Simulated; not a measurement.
# LiNbF6 (R-3): V_F, q = +1, part 2 of 2

Wanted: the geometry of V_F at charge +1 in LiNbF6 (R-3), and the states that it brings. We take a cell of 64 host atoms with 1 F taken out.

Plane-wave PAW DFT, PBEsol; relaxation and single points of a defect supercell at fixed charge in a uniform background.

So far: Starting point; Geometry, PBEsol.

## (3) Levels and charges at this geometry

Level of this step: plane-wave PAW DFT, PBEsol; single point of a charged defect supercell on the structure relaxed with PBEsol.

The relaxed structure is kept and the sampling changed to a 2×2×2 shifted mesh. This run also reports how far each state near the gap is spread.

The sampling is now a 2×2×2 shifted mesh.

qp1.point/input.yaml

```yaml
crystal:
  checkpoint: "../qp1.relax.run"
  host: checkpoint
total_charge: 1
basis:
  ecutwfc: 420
  xc_grid: 2
hamiltonian:
  xc: pbesol
kpoints:
  mp_grid: { grid: [2, 2, 2], shift: [0.5, 0.5, 0.5] }
scf:
  occupations: { method: fermi_dirac, width: 0.01 }
  max_iter: 80
output:
  forces: true
  eigenvalues: true
  charged_corrections:
    epsilon: 2.11
    static_epsilon: 6.37
    defect_position: [0.37903, 0.619844, 0.622029]
  eigenstates: { localisation: true }
  populations: true
  band_densities: [{ bands: [v1, v1] }, { bands: [c1, c1] }]
  write_density: true
  write_potential: true
  volumetric_format: npy
  elf: true
checkpoint:
  read: "../qp1.relax.run"
  write: "../qp1.point.run"
  compress: false
  write_wavefunctions: false
  write_every: 100000
```

Command:

```bash
$ dft run input.yaml --threads 4 --pin off --max-ram 7536MiB --backend cpu --events-out ev --progress --plain --runs-dir out
```

Numbers of over 12 decimals in the logs are rounded to 6 here.

The log of the run:

```text
[...]
crystal.checkpoint: the structure is that of <dir>, a `relax` run, at its step 18: its result, under pbesol at a charge of 1 e; 63 atoms read, 0 with a starting moment; crystal.structure_sha256 for this input is
[...]
Crystal: 63 atoms, lattice volume = 972.017 Å³
Basis set: ecut = 420 eV, 18907 PW (Γ), exchange–correlation on 150×150×150 points (8 copies of the dense FFT grid, shifted against one another)
Bands: 291, of which v1, the nominal top of the filled ones, is band 228 counted from 1 (227 counted from 0)
Symmetry: 1 space group operations
[...]
k-points: 4 of 8 (time reversal used)
[...]
Stability of the state it starts from, as read at its close in the unpolarized treatment: not read negative (Ritz values of 1 − χ₀K, real part plus size of imaginary part, from 1.0 to 1.6, by its mixing steps under no symmetry)
[...]
iter 1 solved again at ethr=3.47e-8 eV; its pass at ethr=3.10e-3 eV (dr2=1.58e-4 eV) is discarded
[...]
SCF iter   6: F=-75277.497022 eV  HF=-75277.497022 eV  |F-HF|=9.75e-10  |Δ(HF+E_count)|=   5.27e-9  Δρ=1.16e-6  dr2=1.34e-8  ethr=2.19e-11  ⟨swp⟩=7.8  Hψ=6341  notcnv=0
SCF 1 converged in 6 iterations: F = -75277.497022 eV  dr2 = 1.34e-8
[...]
SCF converged after 6 iterations
Free energy (F): -75277.497022 eV
[...]
Internal energy: -75277.497022 eV  (E = F + TS)
E sigma→0 (E₀):  -75277.497022 eV
Fermi energy:    1.247650 eV
[...]
--- Forces (eV/Å), atoms counted from 1 ---
  atom   1  Li    -0.00005305     0.00035527     0.00023532
  atom   2  Nb     0.00395566    -0.00090400     0.00029914
  [... 9 atoms left out ...]
  atom  12  F     -0.00258376    -0.00650977    -0.00111771
  [... 8 atoms left out ...]
  atom  21  F      0.00150378     0.00062235    -0.00111237
  [... 3 atoms left out ...]
  atom  25  Li    -0.00152516     0.00112945    -0.00287916
  [... 2 atoms left out ...]
  atom  28  F     -0.00025274    -0.00486877    -0.00035137
  atom  29  F     -0.00251553     0.00091766     0.00226146
  atom  30  F     -0.00199459     0.00230329    -0.00118590
  atom  31  F      0.00360981    -0.00353967     0.00263839
  [... 15 atoms left out ...]
  atom  47  F     -0.00209789    -0.00129767     0.00009941
  [... 6 atoms left out ...]
  atom  54  F     -0.00301248     0.00697115     0.00113749
  [... 2 atoms left out ...]
  atom  57  Nb     0.00964387    -0.00037475    -0.00006527
  [... 6 atoms left out ...]
  max |Σ_I F_I| component: 1.68e-5 eV/Å
--- Charged-cell corrections in eV (Makov–Payne, q = +1.000 e, ε = 2.110 of the electrons, 6.370 with the ions) ---
[...]
E_corr1          = +0.994919  (monopole, q²α_M/2εL)
  F Makov-Payne    = n/a  (the rows are of the electrons' constant alone; dft place-levels tells what screens the charge)
[...]
--- Band table (eV) ---
[...]
[... further k-points left out ...]
--- Löwdin populations: 63 sites ---
  site symbol       q [e]
     0     Li      2.2397
     1     Nb     11.0469
  [... 9 atoms left out ...]
    11      F      7.3551
  [... 8 atoms left out ...]
    20      F      7.2901
  [... 3 atoms left out ...]
    24     Li      2.2207
  [... 2 atoms left out ...]
    27      F      7.4306
    28      F      7.4114
    29      F      7.4304
    30      F      7.4025
  [... 15 atoms left out ...]
    46      F      7.3148
  [... 6 atoms left out ...]
    53      F      7.3559
  [... 2 atoms left out ...]
    56     Nb     11.0035
  [... 6 atoms left out ...]
  spilling = 0.004360 (of n_electrons = 456.000000)
--- Band densities, each state counted as filled ---
  window                                       electrons  max residual (eV)  cut levels
  bands: [v1, v1]                               2.000000             1.5e-9           0
  bands: [c1, c1]                               2.000000             5.8e-5           0
```

Run time: 1.7 min. Hardware: 4 threads of Arm Neoverse V1, shared host; peak memory 4.8 GiB.

The column dr2 measures how far the density is from self-consistency, as an energy; F and HF (Harris–Foulkes) agree once it is small.

Under PBEsol at a 2×2×2 shifted mesh the largest force component on this structure is 0.01 eV/Å.

From eigenstates.tsv, first k-point; energies on the run's zero. The participation number counts the atoms that a state is spread over, of 63; bands count from 0.

```csv
spin,band,energy (eV),occupation,participation,largest share on,share
both,222,-1.182,2.00,37.0,F62,0.04
both,223,-1.166,2.00,26.5,F6,0.06
both,224,-1.136,2.00,26.9,F8,0.05
both,225,-0.997,2.00,17.9,F4,0.07
both,226,-0.991,2.00,18.0,F62,0.07
both,227,-0.966,2.00,16.3,F3,0.06
both,228,3.466,0.00,2.3,Nb57,0.64
both,229,3.509,0.00,2.3,Nb57,0.64
both,230,4.316,0.00,2.7,Nb2,0.59
both,231,4.358,0.00,2.8,Nb2,0.57
both,232,4.360,0.00,2.9,Nb2,0.57
```

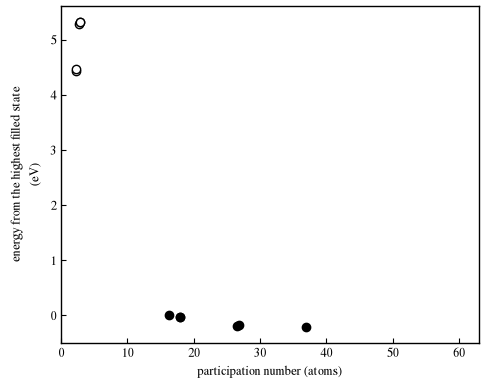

States next to the filling edge at the first k-point: energy against spread. Filled marks are occupied, open marks empty.

Under PBEsol at the first k-point of a 2×2×2 shifted mesh, the highest filled state is spread over 16 of 63 atoms, and the lowest empty one, 4.43 eV above it, is spread over 2 of 63 atoms.

Löwdin populations of the atoms near the centre, and their excess over far atoms of the same element, which can also hold differences between inequivalent host sites (the log counts sites from 0):

```csv
atom,distance from the centre (Å),electrons,excess
F21,1.36,7.290,-0.116
Nb57,2.16,11.003,-0.048
Li25,2.25,2.221,-0.018
F47,2.64,7.315,-0.091
F28,2.68,7.431,0.025
F30,2.76,7.430,0.025
F54,2.78,7.356,-0.050
F31,2.88,7.403,-0.003
```

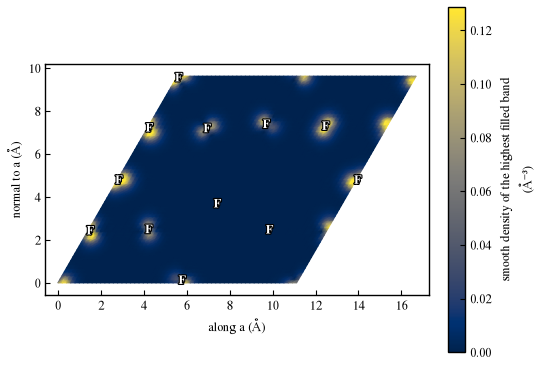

Smooth density of the highest filled band in the ac plane at fractional y = 0.620, through the centre, with atoms of F within 0.45 Å of it.

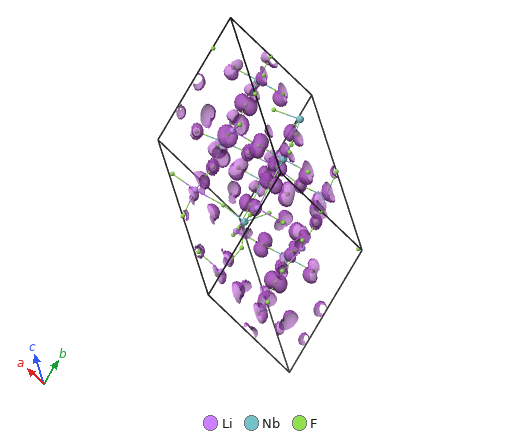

Surface of smooth density of the highest filled band = 0.014 Å⁻³, which holds about 70 % of the integral of its size. Bonds to atoms that aren't drawn are left out.

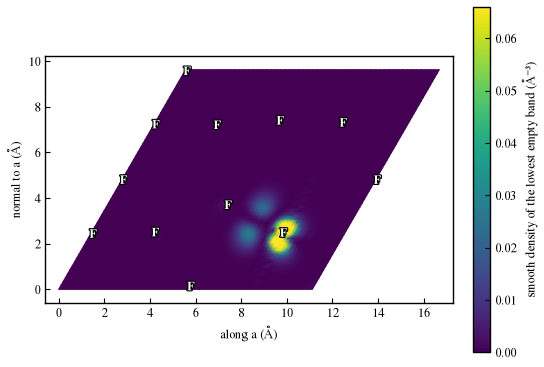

Smooth density of the lowest empty band in the ac plane at fractional y = 0.620, through the centre, with atoms of F within 0.45 Å of it.

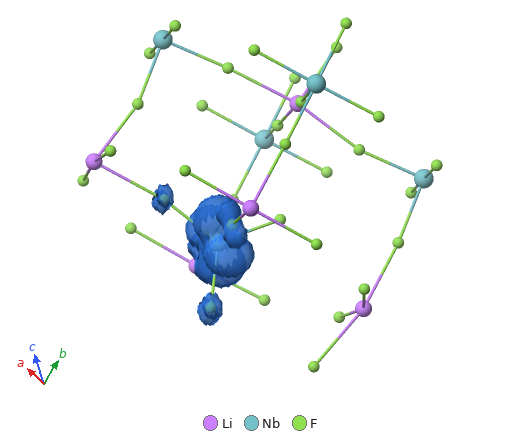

Surface of smooth density of the lowest empty band = 0.12 Å⁻³, which holds about 70 % of the integral of its size. Atoms within 5.5 Å of the centre are drawn.

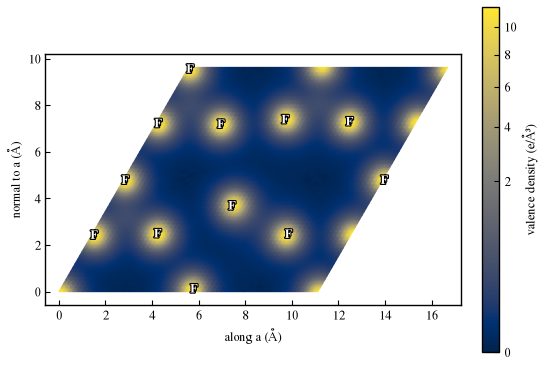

Valence density in the ac plane at fractional y = 0.620, through the centre, with atoms of F within 0.45 Å of it. It is the smooth field of the valence electrons, not physical close to the nuclei. The colour scale is stretched toward low values.

## (4) Outcome

* charge: +1
* total moment: none, the run has no spin polarisation
* energy gained in the first finished relaxation of this state as set up: 2.16 eV, from the randomly displaced start
* largest displacement from the ideal sites: 1.37 Å
* atoms nearest to the centre: F 1.36, Nb 2.16, Li 2.25, F 2.64, F 2.68, F 2.76, F 2.78 Å
* highest filled state at the first k-point: spread over 16 of 63 atoms
* lowest empty state at the first k-point: 4.43 eV above it, spread over 2 of 63 atoms

**Reading.** At charge +1 the cell relaxes by 2.16 eV from its start (a figure that depends in part on that start) in its first finished relaxation; after the last one (PBEsol) atoms stand up to 1.37 Å from the ideal sites; at the first k-point the highest filled state is spread over 16 of 63 atoms and the lowest empty one lies 4.43 eV above it. The energy fell by 2.162 eV from the randomly displaced start; against the sites as typed, F21 ends farthest off, by 1.37 Å, once the mean shift is taken out. Keep in mind: PBEsol makes the gap too small and tends to spread out bound carriers.

[Logs are printed without paths, hosts, clocks, repeated set-up lines and the standing remarks that a program may print on its own settings, such as how far it seeks lower states.]

[Hosts, paths, dates, database ids (printed as entryN), source tags and the programs' standing remarks are cut or masked in the printed files.]

[A defect's name tells the site on which it was built; relaxed atoms can leave that site.]

[For some hosts the program warned that the k-mesh of the response run may be too coarse for force constants and the static dielectric constant; such warnings are not shown here.]
